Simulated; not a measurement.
## Run report: MnAl₁₅O₂₄ (charge +1), field-gradient calculation (part 1 of 3)

MnAl₁₅O₂₄ (defect cell, 40 atoms in the cell, total charge +1), computed with DFT, PBE, plane waves, PAW, spin-polarised.

Figures and captions count atoms from 1; the log counts them from 0 in places.

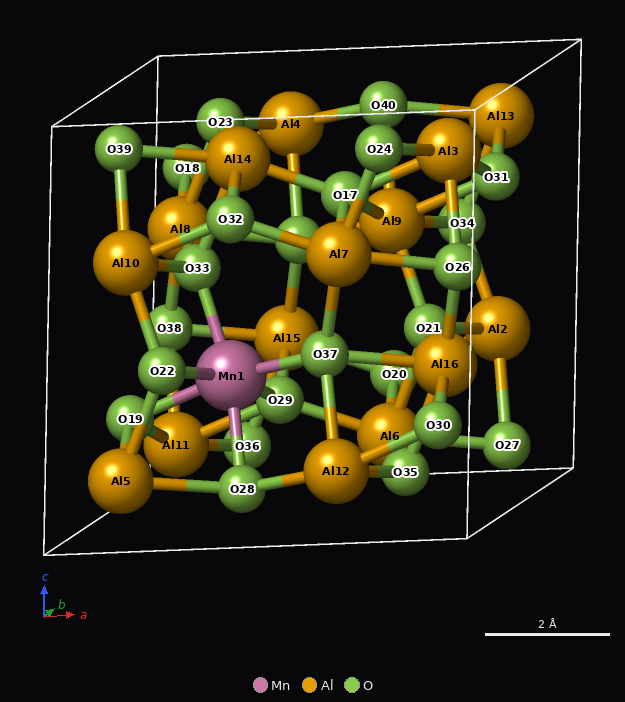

Figure 1. The input geometry (ball-and-stick view of the cell of the calculation, seen slightly off an axis; atoms are numbered from 1 in the order of the input). Near neighbours in the crystal (not all of them lie inside the picture): Mn has 6 O at 1.87 to 1.94 Å; Al has 6 O at 1.84 to 2.01 Å; O has 4 Al at 1.84 to 1.98 Å; O has 3 Al at 1.87 to 2.01 Å and 1 Mn at 1.87 to 1.94 Å.

## The input
```yaml
crystal:
  lattice:
    - [-4.7605, -2.7484759565, 4.3318666667]
    - [4.7605, -2.7484759565, 4.3318666667]
    - [0.0, 5.4969519129, 4.3318666667]
  atoms:
    - { symbol: Mn, position: [0.3477896312, 0.3481819592, 0.3483299597], spin: 3.0 }
    - { symbol: Al, position: [0.8517790001, 0.8515473164, 0.3547831728] }
    - { symbol: Al, position: [0.8511783522, 0.3546371543, 0.8522705194] }
    - { symbol: Al, position: [0.3542719569, 0.8521136062, 0.8516577294] }
    - { symbol: Al, position: [0.1431592266, 0.1434807385, 0.1436160158] }
    - { symbol: Al, position: [0.6522464797, 0.6482580382, 0.1471925726] }
    - { symbol: Al, position: [0.6479114735, 0.1470965272, 0.652713147] }
    - { symbol: Al, position: [0.1467106807, 0.6526094164, 0.648425274] }
    - { symbol: Al, position: [0.6478246003, 0.648158302, 0.6483226747] }
    - { symbol: Al, position: [0.1449306526, 0.1467382621, 0.6524986839] }
    - { symbol: Al, position: [0.1463966918, 0.652348504, 0.1454091477] }
    - { symbol: Al, position: [0.6519444623, 0.1453417583, 0.1468885396] }
    - { symbol: Al, position: [0.851327172, 0.8517217609, 0.8518512703] }
    - { symbol: Al, position: [0.3530764736, 0.3539361845, 0.852357396] }
    - { symbol: Al, position: [0.3535967519, 0.8521886673, 0.3535903199] }
    - { symbol: Al, position: [0.8518917713, 0.3534176263, 0.3540733822] }
    - { symbol: O, position: [0.5961368386, 0.403345782, 0.7506729228] }
    - { symbol: O, position: [0.0967933992, 0.9034530705, 0.7515329033] }
    - { symbol: O, position: [0.0979598499, 0.4044719554, 0.2473594447] }
    - { symbol: O, position: [0.5962308635, 0.9029417923, 0.2510593315] }
    - { symbol: O, position: [0.7501828627, 0.596521631, 0.4034819668] }
    - { symbol: O, position: [0.246874805, 0.0983126252, 0.4045615069] }
    - { symbol: O, position: [0.2505664989, 0.5965782103, 0.9030309878] }
    - { symbol: O, position: [0.7509955181, 0.0971725721, 0.9035860753] }
    - { symbol: O, position: [0.4029783037, 0.7505402389, 0.5966699251] }
    - { symbol: O, position: [0.9025611415, 0.2509127182, 0.5967132306] }
    - { symbol: O, position: [0.90309046, 0.7513801008, 0.0972919617] }
    - { symbol: O, position: [0.4040441362, 0.2472457981, 0.0984515264] }
    - { symbol: O, position: [0.4042240161, 0.5941160791, 0.2492033015] }
    - { symbol: O, position: [0.9019515678, 0.0974822152, 0.2522300382] }
    - { symbol: O, position: [0.9036066023, 0.5975507461, 0.7498131061] }
    - { symbol: O, position: [0.4019235712, 0.0988359025, 0.7519131526] }
    - { symbol: O, position: [0.2486639965, 0.4045834959, 0.5942251642] }
    - { symbol: O, position: [0.7493024048, 0.9039777674, 0.5977006671] }
    - { symbol: O, position: [0.751423824, 0.4022840402, 0.09897092] }
    - { symbol: O, position: [0.2517768381, 0.9022654111, 0.0975966059] }
    - { symbol: O, position: [0.5937440609, 0.2490427064, 0.4047306995] }
    - { symbol: O, position: [0.0984989818, 0.7517879136, 0.4024291093] }
    - { symbol: O, position: [0.0971142158, 0.2521583865, 0.9024272546] }
    - { symbol: O, position: [0.5971730589, 0.7496697316, 0.9041020634] }
  symmetry: { detect: false }
magnetization:
  spin_polarized: true
total_charge: 1
kpoints:
  mp_grid: { grid: [3, 3, 3] }
scf:
  occupations: { method: fermi_dirac, width: 0.01 }
  initial_density: { chi_scale: 0.3 }
  convergence: { dr2_threshold: 0.0001 }
hamiltonian:
  xc: pbe
  pseudopotentials: { kind: paw }
output:
  forces: true
  stress: true
  populations: true
  efg:
    quadrupole_moments_barn: { Mn: 0.33, Al: 0.1466, O: -0.02558 }
    contact_densities: true
```

Launched with:
```bash
dft run input.yaml --threads 4 --pin off --max-ram 8192MiB --backend cpu --events-out ev --progress --plain --runs-dir out
```

## Output
```
Warning: scf.convergence.dr2_threshold = 1e-4 eV is looser than this run's default, which is 1e-7 eV or tighter. The error in the forces grows as the threshold's square root, so leave the key out unless less accurate forces are enough
Warning: output.stress: scf.convergence.dr2_threshold = 1e-4 eV is looser than the 4e-9 eV advised for a printed stress (1e-10 eV for each atom of the cell: 40). What an SCF threshold leaves in a stress goes as its square root, and in the free energy as the threshold itself, and one threshold admits the most on a small cell: of the crystals measured, under no hybrid functional and no lock of the moments, on runs that ended without the residual-converged pass, on stresses that held no estimate of that error, the worst erred by over 100 MPa in a component at 1e-7 eV an atom and by under 5 at 1e-10. Set scf.convergence.dr2_threshold to 4e-9 eV or tighter. The threshold is an SCF's pass mark: one that does not reach it within its budget of iterations ends unconverged, or closes short of it on a stop that the run arms, and scf.convergence.dr2_threshold's page says what that costs each kind of run
Engine: dft, x86_64-unknown-linux-gnu
Pseudopotentials: kind: paw
Pseudopotential: Mn, paw, valence charge 15, recommended cutoff 420 eV (normal), Mn.paw
Pseudopotential: Al, paw, valence charge 3, recommended cutoff 420 eV (normal), Al.paw
Pseudopotential: O, paw, valence charge 6, recommended cutoff 420 eV (normal), O.paw
Functional definition: PBE
  parameter kappa = 0.804
  parameter beta = 0.06672455060314922
  exchange = pbe_x(kappa = kappa, mu = beta*pi^2/3)
  correlation = pbe_c(beta = beta)
Crystal: 40 atoms, lattice volume = 340.072 Å³
Basis set: ecut = 420 eV, 6681 PW (Γ), exchange–correlation on 96×96×96 points (8 copies of the dense FFT grid, shifted against one another)
Bands: 143, of which v1, the nominal top of the filled ones, is band 102 counted from 1 (101 counted from 0)
Symmetry: 1 space group operations
k-points: 14 of 27 (time reversal used)
Non-local potential: Mn, projectors of the file, l = 0: 3, l = 1: 2, l = 2: 3, l = 3: 1
Non-local potential: Al, projectors of the file, l = 0: 2, l = 1: 2, l = 2: 1
Non-local potential: O, projectors of the file, l = 0: 2, l = 1: 2, l = 2: 1
PAW form: soft (Blöchl's): semilocal exchange-correlation on the pseudo side does not see the compensation charge
PAW one-centre angular grid: Mn, 590 points (default); XC on 64 Gauss nodes
PAW one-centre angular grid: Al, 110 points (default); XC on 64 Gauss nodes
PAW one-centre angular grid: O, 110 points (default); XC on 64 Gauss nodes
Initial density: superposition of atomic densities (chi_scale 0.3, normalization cell, long waves kept whole (reshape's long-wave potential 1.28 eV rms))
Starting moments: Σ|m| = 3 μB on 1 of 40 sites
Initial wavefunctions: pseudopotential atomic-orbital guess
Functional: x = pbe(κ = 0.804, μ = 0.2195149727645171), c = pbe(β = 0.06672455060314922)
SCF iter   1: F=—  HF=-25742.885978 eV  |F-HF|=—  |Δ(HF+E_count)|=         —  Δρ=2.55e-1 (↑1.46e-1 ↓2.55e-1)  dr2=8.53e2  dr2_m=9.99e0  M=-0.008 μB ∫|m|=0.280 μB  β_m=0.30  ethr=3.10e-3  ⟨swp⟩=6.3  Hψ=19785  notcnv=0  defer=460
Mixer restart at iter 1: flushing history
preconditioner: auto → Kerker (q_TF=auto, 2.503 Å⁻¹)  [metal: Δε(μ)=0.022 eV  Ē_g=17.447 eV  σ=0.010 eV  W_gap=0.42  n_scr=86 (ndim 8)  ℏωp=28.1 eV  f_vac=0.000  D(μ)=23.28/eV (n_scr^D=256)]
spin=Collinear: Kerker preconditioning applied to the charge; magnetization (m = ρ↑ − ρ↓) channel mixes plain (no charge-response kernel on spin).
SCF iter   2: F=—  HF=-25674.661474 eV  |F-HF|=—  |Δ(HF+E_count)|=    6.82e1  Δρ=1.18e-1 (↑5.75e-2 ↓1.18e-1)  dr2=2.57e2  dr2_m=3.47e0  M=0.356 μB ∫|m|=0.551 μB  β_m=0.40  ethr=3.10e-3  ⟨swp⟩=4.1  Hψ=12947  notcnv=0  defer=944
SCF iter   3: F=—  HF=-25646.195025 eV  |F-HF|=—  |Δ(HF+E_count)|=    2.85e1  Δρ=4.29e-2 (↑4.29e-2 ↓4.00e-2)  dr2=5.36e1  dr2_m=2.45e-1  M=1.205 μB ∫|m|=1.267 μB  β_m=0.46  ethr=3.10e-3  ⟨swp⟩=4.4  Hψ=8141  notcnv=0  defer=936
SCF iter   4: F=—  HF=-25639.726109 eV  |F-HF|=—  |Δ(HF+E_count)|=    6.47e0  Δρ=4.83e-2 (↑2.30e-2 ↓4.83e-2)  dr2=1.13e1  dr2_m=1.85e0  M=3.000 μB ∫|m|=3.073 μB  β_m=0.57  ethr=3.10e-3  ⟨swp⟩=4.0  Hψ=7938  notcnv=0  defer=976
SCF iter   5: F=—  HF=-25643.912166 eV  |F-HF|=—  |Δ(HF+E_count)|=    4.19e0  Δρ=3.54e-2 (↑1.11e-2 ↓3.54e-2)  dr2=5.15e0  dr2_m=8.71e-1  M=3.000 μB ∫|m|=3.176 μB  β_m=0.79  ethr=3.10e-3  ⟨swp⟩=3.0  Hψ=7667  notcnv=0  defer=1005
SCF iter   6: F=—  HF=-25646.445390 eV  |F-HF|=—  |Δ(HF+E_count)|=    2.53e0  Δρ=1.08e-2 (↑1.08e-2 ↓9.51e-3)  dr2=1.42e0  dr2_m=1.49e-2  M=3.000 μB ∫|m|=3.291 μB  β_m=0.73  ethr=2.53e-3  ⟨swp⟩=4.0  Hψ=7542  notcnv=0  defer=1005
SCF iter   7: F=—  HF=-25646.193047 eV  |F-HF|=—  |Δ(HF+E_count)|=   2.52e-1  Δρ=5.51e-3 (↑3.56e-3 ↓5.51e-3)  dr2=5.71e-1  dr2_m=9.45e-3  M=3.000 μB ∫|m|=3.305 μB  β_m=0.78  ethr=6.99e-4  ⟨swp⟩=2.8  Hψ=7154  notcnv=0  defer=1018
SCF iter   8: F=—  HF=-25646.131474 eV  |F-HF|=—  |Δ(HF+E_count)|=   6.16e-2  Δρ=3.68e-3 (↑1.88e-3 ↓3.68e-3)  dr2=2.43e-1  dr2_m=8.11e-3  M=3.000 μB ∫|m|=3.292 μB  β_m=0.88  ethr=2.81e-4  ⟨swp⟩=2.2  Hψ=4442  notcnv=0  defer=1018
SCF iter   9: F=—  HF=-25646.094098 eV  |F-HF|=—  |Δ(HF+E_count)|=   3.74e-2  Δρ=2.38e-3 (↑1.67e-3 ↓2.38e-3)  dr2=1.07e-1  dr2_m=2.80e-3  M=3.000 μB ∫|m|=3.290 μB  β_m=0.88  ethr=1.20e-4  ⟨swp⟩=2.3  Hψ=4166  notcnv=0  defer=1018
preconditioner: auto → Resta (q_TF=auto, 2.503 Å⁻¹)  ε∞=3.7  [insulator: Δε(μ)=2.193 eV  Ē_g=17.035 eV  σ=0.010 eV  W_gap=1.00  n_scr=86 (ndim 8)  ℏωp=28.1 eV  f_vac=0.000  D(μ)=0.00/eV (n_scr^D=0)  ε∞_Penn≈3.7]
spin=Collinear: Resta preconditioning applied to the charge; magnetization (m = ρ↑ − ρ↓) channel mixes plain (no charge-response kernel on spin).
SCF iter  10: F=—  HF=-25646.067100 eV  |F-HF|=—  |Δ(HF+E_count)|=   2.70e-2  Δρ=1.48e-3 (↑1.48e-3 ↓9.78e-4)  dr2=2.10e-2  dr2_m=8.09e-4  M=3.000 μB ∫|m|=3.282 μB  β_m=0.81  ethr=5.28e-5  ⟨swp⟩=3.6  Hψ=6983  notcnv=0  defer=1018
SCF iter  11: F=—  HF=-25646.062415 eV  |F-HF|=—  |Δ(HF+E_count)|=   4.68e-3  Δρ=7.21e-4 (↑4.63e-4 ↓7.21e-4)  dr2=6.91e-3  dr2_m=1.04e-4  M=3.000 μB ∫|m|=3.286 μB  β_m=0.83  ethr=1.03e-5  ⟨swp⟩=3.6  Hψ=7686  notcnv=0  defer=1015
SCF iter  12: F=—  HF=-25646.061490 eV  |F-HF|=—  |Δ(HF+E_count)|=   9.25e-4  Δρ=3.56e-4 (↑3.56e-4 ↓3.33e-4)  dr2=1.16e-3  dr2_m=3.60e-6  M=3.000 μB ∫|m|=3.283 μB  β_m=0.73  ethr=3.41e-6  ⟨swp⟩=3.0  Hψ=7141  notcnv=0  defer=1015
SCF iter  13: F=—  HF=-25646.061338 eV  |F-HF|=—  |Δ(HF+E_count)|=   1.51e-4  Δρ=1.03e-4 (↑9.40e-5 ↓1.03e-4)  dr2=1.45e-4  dr2_m=4.00e-7  M=3.000 μB ∫|m|=3.283 μB  β_m=0.70  ethr=5.72e-7  ⟨swp⟩=2.0  Hψ=6923  notcnv=0  defer=1015
SCF iter  14: F=—  HF=-25646.061316 eV  |F-HF|=—  |Δ(HF+E_count)|=   2.27e-5  Δρ=3.90e-5 (↑2.71e-5 ↓3.90e-5)  dr2=1.31e-5  dr2_m=4.37e-7  M=3.000 μB ∫|m|=3.284 μB  β_m=0.84  ethr=7.12e-8  ⟨swp⟩=2.2  Hψ=5554  notcnv=0  defer=1015
SCF iter  15: F=-25646.061312 eV  HF=-25646.061320 eV  |F-HF|=8.45e-6  |Δ(HF+E_count)|=   4.47e-6  Δρ=3.03e-5 (↑2.25e-5 ↓3.03e-5)  dr2=9.35e-6  dr2_m=1.09e-7  M=3.000 μB ∫|m|=3.284 μB  ethr=6.44e-9  ⟨swp⟩=16.4  Hψ=29467  notcnv=0
SCF 1 converged in 15 iterations: F = -25646.061312 eV  dr2 = 9.35e-6
  greatest PAW one-centre occupation: 1.000 electrons in one spin orbital (limit 2), on the Mn atom at site 0 (counted from 0), in its partial waves of l = 0
```

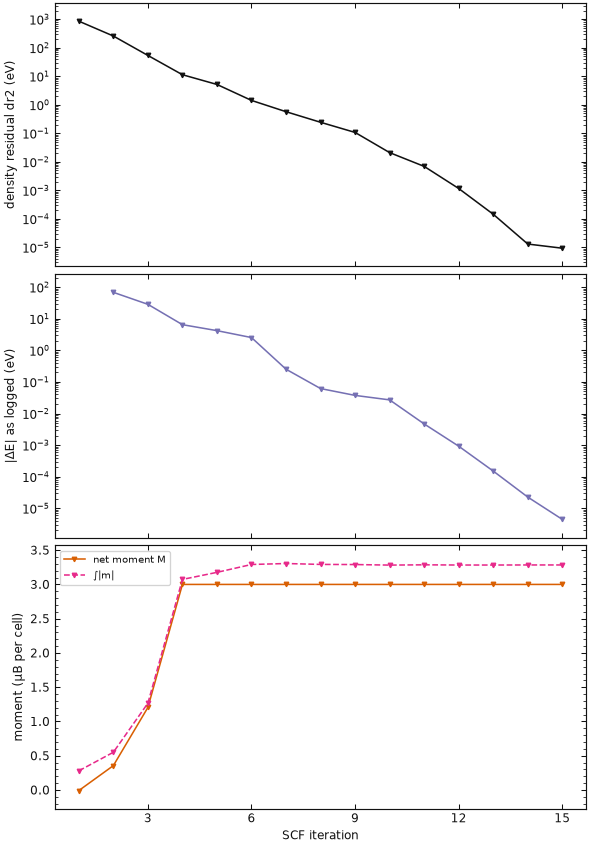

Figure 2. Convergence of the self-consistent field: density residual dr2, size of the energy change and magnetic moment against the SCF iteration. The residual falls at every step. The net moment goes from 0.0 to 3.0 μB per cell.

```
solved again in the potential of the output density, the published upper band edge moves by more than its bar of 0.0100 eV — the edges read 8.210 and 10.495 eV as published, apart by 2.285 eV, and 8.207 and 10.485 eV there, apart by 2.278 eV (bands.shift_under_output_density in the report); what that solve read of every published level stands there too (table_levels), under no notice of its own; the gap depends on these edges, and so does fermi_energy_ev where the fill places it by them, and anything measured from that level: a work function, a level alignment, the zero of a density of states (output.eigenvalues, Limitations)
SCF converged after 15 iterations
Magnetization: 3.0000 μB (103.0000 up, 100.0000 down)
Absolute magnetization: 3.3004 μB (∫|ρ↑−ρ↓|, with the PAW one-centre terms)
Spin contamination: 0.0349 ħ² per cell (⟨S²⟩ above its minimum at these occupations)
Per-site moments (μB) at R_I (Å): [(2.3889284103823236, 0.7696218159417563), (5.86681829562622e-5, 0.7618602391077285), (5.864126744782277e-5, 0.7618316374650304), (5.8679014447538636e-5, 0.7617981193506439), (0.0007514016769276361, 0.758851546525793), (0.0012242959202170276, 0.763241233325872), (0.0012254792046200915, 0.7632535491496897), (0.0012259970837240049, 0.7632455469855569), (4.532108234193141e-5, 0.7662056877583214), (0.001257495688326452, 0.7569770910133116), (0.001257552902947089, 0.757017326332102), (0.0012556125446252255, 0.7570576759667418), (2.6443358126429273e-5, 0.7661753041988695), (0.0014372001002638417, 0.7595055546071455), (0.0014373012244216744, 0.7595060232369328), (0.0014370750637372025, 0.7596408291001671), (0.003061830592881006, 0.7595055546071455), (0.0004223135920586801, 0.7569770910133116), (-0.001917767574806819, 0.7717672782332057), (0.0036184208303079893, 0.7600262570924757), (0.0030663389308055087, 0.7596408291001671), (-0.0019005633432751029, 0.7719144873790564), (0.003615032664966983, 0.7599750457210979), (0.00042184898316200797, 0.7570576759667418), (0.0030646645064055207, 0.7595060232369328), (0.003617795951669919, 0.7599620345886625), (0.00042087428634175636, 0.757017326332102), (-0.0019278609751681244, 0.7717901491389065), (0.04100860381596788, 0.7697489134814989), (0.0013143835689392606, 0.758851546525793), (0.0009067423410283257, 0.7618316374650304), (-0.00061276384380914, 0.7643292966925381), (0.041102760500058205, 0.7696218159417563), (0.0009060388062291219, 0.7618602391077285), (-0.0006170731642834125, 0.7642483337433957), (0.0013118606115947414, 0.7588877295366331), (0.04099752823657792, 0.7697881906422914), (-0.0006170117580573196, 0.7643014235310036), (0.001312672326486722, 0.7588919421689587), (0.0009054609621049762, 0.7617981193506439)]
Free energy (F): -25646.061312 eV
Harris-Foulkes:  -25646.061320 eV  (|F-HF|=8.45e-6)
Internal energy: -25646.061312 eV  (E = F + TS)
E sigma→0 (E₀):  -25646.061312 eV
Fermi energy:    9.338839 eV
--- Per-component energies (eV) ---
  E_band       = -47.070531
  E_kinetic    = 4990.468390
  E_local      = -10960.529574  (includes V_loc(G=0)·N_el)
  E_nonlocal   = 1523.422389
  E_hartree    = 4252.956557
  E_xc         = -2516.990508
  E_vxc        = -2890.115813  (∫ρ·V_xc dr)
  E_paw        = -12112.884935  (= ΣΔE_a)
  E_vpaw       = -1216.434294  (= ΣTr[D̂ρ^β])
  E_aug_tail   = 0.060436  (compensation charges beyond the density's cutoff)
  E_ewald      = -10822.564065
  E_smearing   = -0.000000  (= −TS)
  E_closure    = -0.000000  (closes the sum)
  E_deformation_potential = 18.975869  (in the stress; not in F)
  Σ components = -25646.061312   (vs F -25646.061312, Δ=0.00e0)
--- Forces (eV/Å), atoms counted from 1 ---
  atom   1  Mn    -0.00124926    -0.00190115    -0.00015980
  atom   2  Al     0.00733700     0.00194925    -0.00121220
  atom   3  Al    -0.00127736    -0.00707262    -0.00059523
  atom   4  Al    -0.00510423     0.00359687     0.00310880
  atom   5  Al    -0.00001539     0.00087308    -0.00968337
  atom   6  Al     0.00535174    -0.00409179     0.00476205
  atom   7  Al    -0.00757506     0.00383170     0.00082698
  atom   8  Al     0.00319105     0.00462969    -0.00099898
  atom   9  Al     0.00220316    -0.00213264    -0.00408720
  atom  10  Al     0.00626127     0.00313806    -0.00049484
  atom  11  Al     0.00300439    -0.00787027     0.00125893
  atom  12  Al    -0.01385690     0.00354455    -0.00105829
  atom  13  Al     0.00044587    -0.00021343     0.00938498
  atom  14  Al     0.01605090    -0.00097355     0.00086229
  atom  15  Al    -0.00637620    -0.01600133     0.00259674
  atom  16  Al    -0.00378696     0.01283269     0.00252932
  atom  17  O     -0.00399998    -0.00307650     0.00866904
  atom  18  O     -0.00475169    -0.00221816    -0.00157213
  atom  19  O     -0.00625255    -0.00014906    -0.01172946
  atom  20  O      0.00311065     0.00134786    -0.00372822
  atom  21  O      0.00135658    -0.00080766     0.00654282
  atom  22  O      0.00498046    -0.00145268    -0.00958310
  atom  23  O     -0.00166839     0.00469089    -0.00162539
  atom  24  O      0.00466887    -0.00369861     0.00026319
  atom  25  O     -0.00212404     0.00237665     0.00746043
  atom  26  O     -0.00114274    -0.00259105    -0.00152277
  atom  27  O      0.00044864     0.00569667    -0.00114163
  atom  28  O     -0.00105341     0.00441185    -0.00917545
  atom  29  O      0.00425700    -0.01359817     0.00112037
  atom  30  O     -0.00102603     0.00071188     0.00635569
  atom  31  O      0.00162380     0.00365256    -0.00731798
  atom  32  O      0.00406309    -0.00297353     0.00290838
  atom  33  O      0.00782297     0.01325990     0.00411304
  atom  34  O     -0.00470931    -0.00182163    -0.00729563
  atom  35  O      0.00223183     0.00467767     0.00274682
  atom  36  O      0.00414864    -0.00140453     0.00712670
  atom  37  O     -0.01236875    -0.00174440     0.00114479
  atom  38  O     -0.00211313    -0.00015126     0.00189262
  atom  39  O     -0.00201694     0.00324135     0.00422759
  atom  40  O     -0.00009740    -0.00245058    -0.00551910
  max |Σ_I F_I| component: 1.40e-3 eV/Å
--- Stress (GPa, compression-positive) ---
       11.001081      -0.000197      -0.000254
       -0.000176      11.006251       0.001185
       -0.000251       0.001161       9.896251
  P = ⅓ Tr σ = 10.6345 GPa (106.345 kbar)
```

Timing: the run behind this (40 atoms in its input) took 74 s (wall time) on 4 threads of Intel Xeon Platinum 8375C (Ice Lake), with a peak memory of 1.9 GiB. The host was shared, so the time is rough. The program was a development build.
